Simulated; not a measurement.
# ZnO (P6_3mc): Rh_Zn, q = 0

Wanted: the geometry of Rh_Zn at charge 0 in ZnO (P6_3mc), and the states that it brings. We take a cell of 72 host atoms with 1 Zn taken out and 1 Rh put in.

Calculated with an electronic-structure code; plane-wave PAW DFT, r2SCAN; relaxation and single points of a defect supercell.

## (1) Starting point

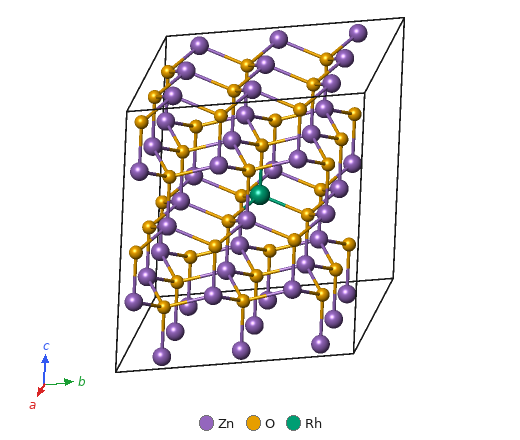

The cell as given, slightly off an axis (zinc purple, oxygen orange, rhodium teal). Some periodic images of atoms are drawn too.

The cell holds 72 atoms: 35 Zn, 36 O and 1 Rh. Its edges and angles: a = 9.705 Å, b = 9.705 Å, c = 10.424 Å, α = 90.0°, β = 90.0°, γ = 120.0°. It derives from ZnO (space group P6_3mc). Nearest the centre at fractional (0.444, 0.556, 0.500): Rh38 at 0.00 Å, O11 at 1.97 Å, O43 at 1.97 Å, O35 at 1.97 Å, O40 at 1.98 Å, Zn13 at 3.21 Å, Zn9 at 3.21 Å, Zn41 at 3.21 Å.

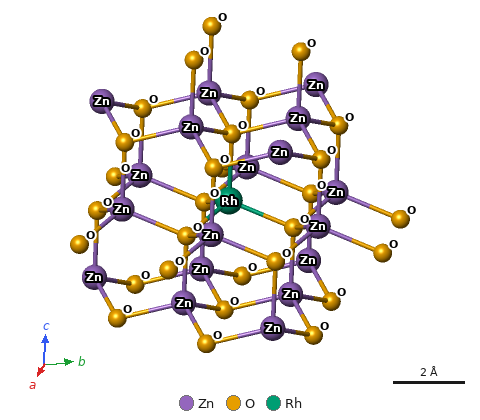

The atoms within 5 Å of the centre.

The host's dielectric constants go in as inputs: (5.30, 5.30, 5.34) for the electrons alone, (10.11, 10.11, 10.97) with the ions, computed on the host (DFPT, PBEsol, on the r2SCAN cell), and a cell off the functional's own equilibrium shifts the ionic part.

The cell's shortest repeat is 9.7 Å.

The run is spin-polarised, with the moment locked to 3 μB.

## (2) Geometry, r2SCAN

Random displacements of about 0.05 Å break the site symmetry at the start, so that the relaxation can reach a distorted minimum if there is one. Forces are taken at one point at (¼, ¼, ¼). The moment is locked at 3 μB to get this spin state; other moments, where tried, are runs of their own.

q0_M3.relax/input.yaml reads:

```yaml
crystal:
  lattice:
    - [9.70468608, 0.0, 0.0]
    - [-4.85234304, 8.40450468, 0.0]
    - [0.0, 0.0, 10.4244165]
  atoms:
    - { symbol: Zn, position: [0.22222222, 0.11111111, 0.25020876] }
    - { symbol: Zn, position: [0.11111111, 0.22222222, 0.00020876] }
    - { symbol: O, position: [0.22222222, 0.11111111, 0.43994624] }
    - { symbol: O, position: [0.11111111, 0.22222222, 0.18994624] }
    - { symbol: Zn, position: [0.22222222, 0.11111111, 0.75020876] }
    - { symbol: Zn, position: [0.11111111, 0.22222222, 0.50020876] }
    - { symbol: O, position: [0.22222222, 0.11111111, 0.93994624] }
    - { symbol: O, position: [0.11111111, 0.22222222, 0.68994624] }
    - { symbol: Zn, position: [0.22222222, 0.44444444, 0.25020876] }
    - { symbol: Zn, position: [0.11111111, 0.55555556, 0.00020876] }
    - { symbol: O, position: [0.22222222, 0.44444444, 0.43994624] }
    - { symbol: O, position: [0.11111111, 0.55555556, 0.18994624] }
    - { symbol: Zn, position: [0.22222222, 0.44444444, 0.75020876] }
    - { symbol: Zn, position: [0.11111111, 0.55555556, 0.50020876] }
    - { symbol: O, position: [0.22222222, 0.44444444, 0.93994624] }
    - { symbol: O, position: [0.11111111, 0.55555556, 0.68994624] }
    - { symbol: Zn, position: [0.22222222, 0.77777778, 0.25020876] }
    - { symbol: Zn, position: [0.11111111, 0.88888889, 0.00020876] }
    - { symbol: O, position: [0.22222222, 0.77777778, 0.43994624] }
    - { symbol: O, position: [0.11111111, 0.88888889, 0.18994624] }
    - { symbol: Zn, position: [0.22222222, 0.77777778, 0.75020876] }
    - { symbol: Zn, position: [0.11111111, 0.88888889, 0.50020876] }
    - { symbol: O, position: [0.22222222, 0.77777778, 0.93994624] }
    - { symbol: O, position: [0.11111111, 0.88888889, 0.68994624] }
    - { symbol: Zn, position: [0.55555556, 0.11111111, 0.25020876] }
    - { symbol: Zn, position: [0.44444444, 0.22222222, 0.00020876] }
    - { symbol: O, position: [0.55555556, 0.11111111, 0.43994624] }
    - { symbol: O, position: [0.44444444, 0.22222222, 0.18994624] }
    - { symbol: Zn, position: [0.55555556, 0.11111111, 0.75020876] }
    - { symbol: Zn, position: [0.44444444, 0.22222222, 0.50020876] }
    - { symbol: O, position: [0.55555556, 0.11111111, 0.93994624] }
    - { symbol: O, position: [0.44444444, 0.22222222, 0.68994624] }
    - { symbol: Zn, position: [0.55555556, 0.44444444, 0.25020876] }
    - { symbol: Zn, position: [0.44444444, 0.55555556, 0.00020876] }
    - { symbol: O, position: [0.55555556, 0.44444444, 0.43994624] }
    - { symbol: O, position: [0.44444444, 0.55555556, 0.18994624] }
    - { symbol: Zn, position: [0.55555556, 0.44444444, 0.75020876] }
    - { symbol: Rh, position: [0.44444444, 0.55555556, 0.50020876], spin: 3.0 }
    - { symbol: O, position: [0.55555556, 0.44444444, 0.93994624] }
    - { symbol: O, position: [0.44444444, 0.55555556, 0.68994624] }
    - { symbol: Zn, position: [0.55555556, 0.77777778, 0.25020876] }
    - { symbol: Zn, position: [0.44444444, 0.88888889, 0.00020876] }
    - { symbol: O, position: [0.55555556, 0.77777778, 0.43994624] }
    - { symbol: O, position: [0.44444444, 0.88888889, 0.18994624] }
    - { symbol: Zn, position: [0.55555556, 0.77777778, 0.75020876] }
    - { symbol: Zn, position: [0.44444444, 0.88888889, 0.50020876] }
    - { symbol: O, position: [0.55555556, 0.77777778, 0.93994624] }
    - { symbol: O, position: [0.44444444, 0.88888889, 0.68994624] }
    - { symbol: Zn, position: [0.88888889, 0.11111111, 0.25020876] }
    - { symbol: Zn, position: [0.77777778, 0.22222222, 0.00020876] }
    - { symbol: O, position: [0.88888889, 0.11111111, 0.43994624] }
    - { symbol: O, position: [0.77777778, 0.22222222, 0.18994624] }
    - { symbol: Zn, position: [0.88888889, 0.11111111, 0.75020876] }
    - { symbol: Zn, position: [0.77777778, 0.22222222, 0.50020876] }
    - { symbol: O, position: [0.88888889, 0.11111111, 0.93994624] }
    - { symbol: O, position: [0.77777778, 0.22222222, 0.68994624] }
    - { symbol: Zn, position: [0.88888889, 0.44444444, 0.25020876] }
    - { symbol: Zn, position: [0.77777778, 0.55555556, 0.00020876] }
    - { symbol: O, position: [0.88888889, 0.44444444, 0.43994624] }
    - { symbol: O, position: [0.77777778, 0.55555556, 0.18994624] }
    - { symbol: Zn, position: [0.88888889, 0.44444444, 0.75020876] }
    - { symbol: Zn, position: [0.77777778, 0.55555556, 0.50020876] }
    - { symbol: O, position: [0.88888889, 0.44444444, 0.93994624] }
    - { symbol: O, position: [0.77777778, 0.55555556, 0.68994624] }
    - { symbol: Zn, position: [0.88888889, 0.77777778, 0.25020876] }
    - { symbol: Zn, position: [0.77777778, 0.88888889, 0.00020876] }
    - { symbol: O, position: [0.88888889, 0.77777778, 0.43994624] }
    - { symbol: O, position: [0.77777778, 0.88888889, 0.18994624] }
    - { symbol: Zn, position: [0.88888889, 0.77777778, 0.75020876] }
    - { symbol: Zn, position: [0.77777778, 0.88888889, 0.50020876] }
    - { symbol: O, position: [0.88888889, 0.77777778, 0.93994624] }
    - { symbol: O, position: [0.77777778, 0.88888889, 0.68994624] }
  host:
    repeats: [3, 3, 2]
    atoms:
      - { symbol: Zn, position: [0.66666667, 0.33333333, 0.50041751] }
      - { symbol: Zn, position: [0.33333333, 0.66666667, 0.00041751] }
      - { symbol: O, position: [0.66666667, 0.33333333, 0.87989249] }
      - { symbol: O, position: [0.33333333, 0.66666667, 0.37989249] }
basis:
  ecutwfc: 500
  xc_grid: 2
hamiltonian:
  xc: r2scan
  pseudopotentials: { kind: paw, paw: { folder: soft_1 } }
kpoints:
  mp_grid: { grid: [1, 1, 1], shift: [0.25, 0.25, 0.25] }
magnetization:
  spin_polarized: true
  initial_magnetization: 3
  spin_locking: { lock_magnetization: hard }
scf:
  occupations: { method: fixed }
  max_iter: 100
output:
  forces: true
  charged_corrections:
    epsilon: [5.3, 5.3, 5.34]
    static_epsilon: [10.11, 10.11, 10.97]
    defect_position: [0.444444, 0.555556, 0.500209]
relax:
  f_tol: 0.02
  max_steps: 80
  random_displacement: { amplitude: 0.05, seed: 9506 }
checkpoint:
  write: "../q0_M3.relax.run"
  compress: false
  write_wavefunctions: true
  write_every: 100000
```

Command:

```bash
$ dft run input.yaml --threads 32 --pin off --max-ram 56524MiB --backend cuda --events-out ev --progress --plain --runs-dir out --max-vram 78GiB
```

Log:

```text
Warning: This run holds its total moment fixed (magnetization.spin_locking.lock_magnetization: hard) and mixes its density by anderson or broyden (scf.mixing.algorithm, typed or taken by auto). Slabs  [...]
Engine: dft, aarch64-unknown-linux-gnu
[...]
Pseudopotential: Zn, paw, valence charge 12, recommended cutoff 500 eV (meta_gga), soft_1/Zn.paw
Pseudopotential: O, paw, valence charge 6, recommended cutoff 500 eV (meta_gga), soft_1/O.paw
Pseudopotential: Rh, paw, valence charge 17, recommended cutoff 500 eV (meta_gga), soft_1/Rh.paw
Functional definition: r2SCAN
[...]
Crystal: 72 atoms, lattice volume = 850.248 Å³
Basis set: ecut = 500 eV, 21561 PW (Γ), exchange–correlation on 144×144×160 points (8 copies of the dense FFT grid, shifted against one another)
[...]
spin=Collinear: Resta preconditioning applied to the charge; magnetization (m = ρ↑ − ρ↓) channel mixes plain (no charge-response kernel on spin).
SCF iter   2: F=—  HF=-143305.891348 eV  |F-HF|=—  |Δ(HF+E_count)|=    2.77e1  Δρ=4.34e-2 (↑4.34e-2 ↓3.90e-2)  dr2=3.98e1  dr2_τ=2.20e0  dr2_m=1.59e0  M=3.000 μB ∫|m|=3.152 μB  β_m=1.20  ethr=3.10e-3  [...]
[...]
SCF 1 converged in 14 iterations: F = -143301.754080 eV  dr2 = 1.54e-6
[...]
relax step   1: F+E_penalty+E_count = -143301.75407972 eV  Δ(F+E_penalty+E_count) = +0.000e0 eV  max|allowed force component| = 4.031e0 eV/Å  Δτ_max = 0.0000 Å  (14 SCF iters, dr2 threshold 1.00e-5 eV [...]
[...]
SCF 2 converged in 7 iterations: F = -143303.173330 eV  dr2 = 3.84e-5
[...]
relax step   5: F+E_penalty+E_count = -143303.77350085 eV  Δ(F+E_penalty+E_count) = -9.951e-8 eV  max|allowed force component| = 1.249e-2 eV/Å  Δτ_max = 0.0000 Å  (3 SCF iters, accepted)
[...]
SCF 6 converged in 2 iterations: F = -143303.773501 eV  dr2 = 2.03e-8
[...]
SCF converged after 2 iterations
[...]
```

Wall time 8.5 s (1 × NVIDIA GB200 with 32 threads of Arm Neoverse V2, shared host); peak memory 2.4 GiB; 28 s of CPU time.

Relaxation path:

| step | energy less that of the first step (eV) | largest force component (eV/Å) |
| --- | --- | --- |
| 1 | 0.0000 | 4.0311 |
| 2 | -1.4192 | 1.5070 |
| 3 | -2.0169 | 0.0863 |
| 4 | -2.0194 | 0.0125 |
| 5 | -2.0194 | 0.0125 |

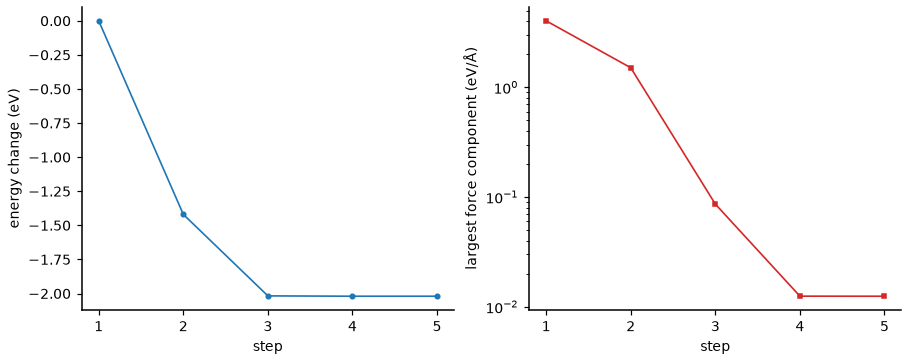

Energy and largest force along the relaxation.

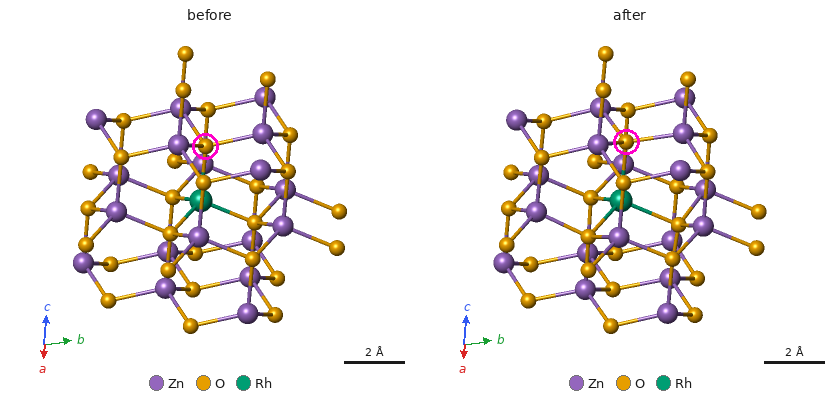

Before and after: the atoms that start within 5 Å of the centre. O40, which moves most, is ringed if it is among them.

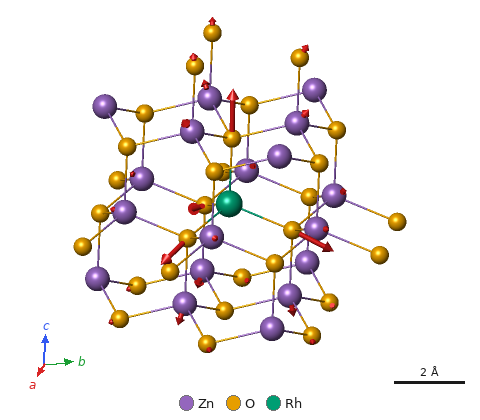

Displacements in the relaxation from the typed sites near the centre, exaggerated, the mean shift taken out; the longest in the cell stands for 0.18 Å.

The atoms that moved most (Å, from the sites as typed, ahead of the random displacement, the mean shift of all atoms taken out):

```
atom      dx      dy      dz  length
 O40   0.002  -0.004   0.177   0.177
 O43  -0.004   0.141  -0.062   0.154
 O11  -0.120  -0.065  -0.059   0.149
 O35   0.117  -0.068  -0.060   0.148
Zn33   0.017  -0.011  -0.045   0.050
Zn41   0.004   0.011  -0.045   0.046
Zn37   0.026  -0.017   0.033   0.045
 Zn9  -0.009  -0.010  -0.043   0.045
```

The largest force component ends at 0.0125 eV/Å, within the tolerance of 0.02 eV/Å. The energy fell by 2.02 eV, counted from the randomly displaced start.

Neighbours of Rh38 at the end:

```
atom  distance (Å)
 O35         2.123
 O11         2.124
 O43         2.124
 O40         2.145
Zn45         3.235
Zn13         3.241
 O36         3.243
Zn37         3.244
Zn62         3.252
Zn70         3.254
Zn30         3.255
Zn46         3.255
Zn41         3.256
Zn14         3.257
 Zn6         3.257
 Zn9         3.258
```

## (3) Single point

Defect states can disperse in a cell of this size, so the energy is taken again at a 2×2×2 shifted mesh, on the relaxed structure. This run also reports how far each state near the gap is spread, and the spin density at the nuclei.

The sampling is now a 2×2×2 shifted mesh.

q0_M3.point/input.yaml reads:

```yaml
crystal:
  checkpoint: "../q0_M3.relax.run"
  host: checkpoint
basis:
  ecutwfc: 500
  xc_grid: 2
hamiltonian:
  xc: r2scan
  pseudopotentials: { kind: paw, paw: { folder: soft_1 } }
kpoints:
  mp_grid: { grid: [2, 2, 2], shift: [0.5, 0.5, 0.5] }
magnetization:
  spin_polarized: true
  initial_magnetization: 3
  spin_locking: { lock_magnetization: hard }
scf:
  occupations: { method: fermi_dirac, width: 0.01 }
  max_iter: 100
output:
  forces: true
  eigenvalues: true
  charged_corrections:
    epsilon: [5.3, 5.3, 5.34]
    static_epsilon: [10.11, 10.11, 10.97]
    defect_position: [0.444444, 0.555556, 0.500209]
  eigenstates: { localisation: true }
  populations: true
  efg: {}
checkpoint:
  read: "../q0_M3.relax.run"
  write: "../q0_M3.point.run"
  compress: false
  write_wavefunctions: false
  write_every: 100000
```

Log:

```text
[...]
crystal.checkpoint: the structure is that of <dir>, a `relax` run, at its step 5: its result, under r2scan at a charge of 0 e; 72 atoms read, 1 with a starting moment; crystal.structure_sha256 for thi [...]
Rh: output.efg is read without spin–orbit coupling, which moves field gradients at and beside such atoms by some per cent and up to a factor of two; PAW files take it under magnetization.noncollinear  [...]
[...]
Crystal: 72 atoms, lattice volume = 850.248 Å³
Basis set: ecut = 500 eV, 21561 PW (Γ), exchange–correlation on 144×144×160 points (8 copies of the dense FFT grid, shifted against one another)
Bands: 400, of which v1, the nominal top of the filled ones, is band 327 counted from 1 (326 counted from 0)
[...]
k-points: 4 of 8 (time reversal used)
[...]
SCF 1 converged in 9 iterations: F = -143303.259335 eV  dr2 = 5.45e-8
[...]
SCF converged after 9 iterations
[...]
--- Löwdin populations: 72 sites ---
[...]
spilling = 0.009065 (of n_electrons = 653.000000)
[...]
```

The job ended after 9.5 s (1 × NVIDIA GB200 with 32 threads; peak memory 2.8 GiB; 2.1 min of CPU time).

Under r2SCAN at a 2×2×2 shifted mesh the largest force component on this structure is 0.02 eV/Å.

States next to the filling edge at the first k-point, on the run's own zero (eigenstates.tsv). The participation number counts the atoms that a state is spread over, of 72; bands count from 0.

```
spin  band  energy (eV)  occupation  participation  largest share on  share
down   319        6.664        1.00           57.9               O12   0.03
down   320        6.679        1.00           54.0               O39   0.04
down   321        6.801        1.00           60.5               O51   0.03
down   322        6.867        1.00           59.5               O71   0.03
down   323        7.841        1.00            2.0              Rh38   0.70
down   324        7.872        1.00            2.1              Rh38   0.68
down   325        9.647        0.00           10.6              Rh38   0.29
down   326        9.815        0.00            2.7              Rh38   0.60
down   327        9.843        0.00            2.6              Rh38   0.61
down   328        9.908        0.00            3.1              Rh38   0.56
down   329       10.624        0.00           60.3               O32   0.02
  up   322        6.835        1.00           55.0               O71   0.03
  up   323        7.120        1.00            3.0              Rh38   0.56
  up   324        7.177        1.00            3.4              Rh38   0.53
  up   325        7.500        1.00            3.8              Rh38   0.48
  up   326        7.554        1.00            3.7              Rh38   0.47
  up   327        7.612        1.00            4.2              Rh38   0.44
  up   328        9.707        0.00           71.0              Rh38   0.02
  up   329       10.568        0.00           58.3              Rh38   0.03
  up   330       10.608        0.00           59.5              Zn29   0.03
  up   331       10.877        0.00           70.1               O36   0.02
  up   332       11.492        0.00           56.6               O36   0.03
```

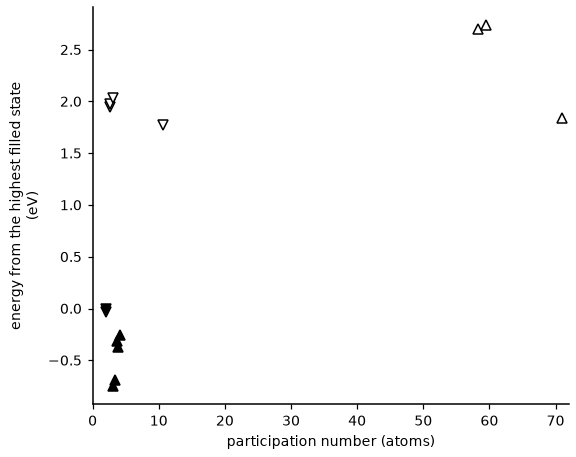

States next to the filling edge at the first k-point: energy against spread. Filled marks are occupied, open marks empty; triangles up and down are the spins.

Under r2SCAN at the first k-point of a 2×2×2 shifted mesh, the highest filled state is spin down, spread over 2 of 72 atoms, and the lowest empty one, 1.78 eV above it, is spin down, spread over 11 of 72 atoms.

The largest moments in the atoms' spheres: Rh38 1.82, O43 0.14, O11 0.14, O35 0.14, O40 0.12, O51 0.01 μB.

Isotropic hyperfine couplings from the contact spin densities (Fermi contact term with core polarisation, no dipolar part), the largest:

```
atom  isotope  distance from the centre (Å)  contact spin density (e/Å³)  A (MHz)
Rh38    103Rh                          0.01                        -9.49     66.3
 O35      17O                          2.12                        0.761    -22.8
 O11      17O                          2.11                        0.759    -22.7
 O43      17O                          2.12                        0.755    -22.6
 O40      17O                          2.15                        0.733    -21.9
 O27      17O                          4.98                       0.0871     -2.6
 O59      17O                          4.98                       0.0868     -2.6
 O51      17O                          4.98                       0.0838     -2.5
 O36      17O                          3.23                       0.0522     -1.6
 O39      17O                          4.98                       0.0415     -1.2
```

From the caveats of place-levels on the r2SCAN run of this state at a 2×2×2 shifted mesh, each cut to its opening words:

- charge 0 (3 μB): its displacements don't fall off away from the defect: farther atoms stand 0.011 Å off the host's places
- charge 0 (3 μB): flagged: stability check not made

## (4) What came out

```
charge                                                                 : 0
total moment                                                           : 3.00 μB, locked in the input
energy gained in the first finished relaxation of this state as set up : 2.02 eV, from the randomly displaced start
largest displacement from the ideal sites                              : 0.18 Å
neighbours of Rh38                                                     : O 2.12, O 2.12, O 2.12, O 2.14, Zn 3.23, Zn 3.24, O 3.24, Zn 3.24, Zn 3.25, Zn 3.25, Zn 3.25, Zn 3.26, Zn 3.26, Zn 3.26 Å
move of Rh38 off its site                                              : 0.01 Å
highest filled state at the first k-point                              : spin down, spread over 2 of 72 atoms
lowest empty state at the first k-point                                : 1.78 eV above it, spin down, spread over 11 of 72 atoms
largest moment in an atom's sphere                                     : 1.82 μB on Rh38
largest contact hyperfine coupling                                     : 66 MHz (103Rh, Rh38)
```

What this shows: At charge 0 the cell relaxes by 2.02 eV from its start (a figure that depends in part on that start) in its first finished relaxation; after the last one (r2SCAN) atoms stand up to 0.18 Å from the ideal sites; at the first k-point the highest filled state is spread over 2 of 72 atoms and the lowest empty one lies 1.78 eV above it. place-levels (r2SCAN) holds charge 0 at 3 μB (lowest) and 1 μB (0.59 eV over the lowest), and puts (+1/0) at 0.50 eV and (0/−1) at 1.73 eV (with band filling) above the valence top, with a gap of 1.23 eV. The energy fell by 2.019 eV from the randomly displaced start; against the sites as typed, O40 ends farthest off, by 0.18 Å, once the mean shift is taken out. Keep in mind: r2SCAN makes the gap too small and tends to spread out bound carriers; spin–orbit coupling, which can matter with heavy atoms, is left out.

[Logs are printed without paths, hosts, clocks, repeated set-up lines and the standing remarks that a program may print on its own settings, such as how far it seeks lower states.]

[Hosts, paths, dates, database ids (printed as entryN), source tags and the programs' standing remarks are cut or masked in the printed files.]

[A defect's name tells the site on which it was built; relaxed atoms can leave that site.]

[For some hosts the program warned that the k-mesh of the response run may be too coarse for force constants and the static dielectric constant; such warnings are not shown here.]
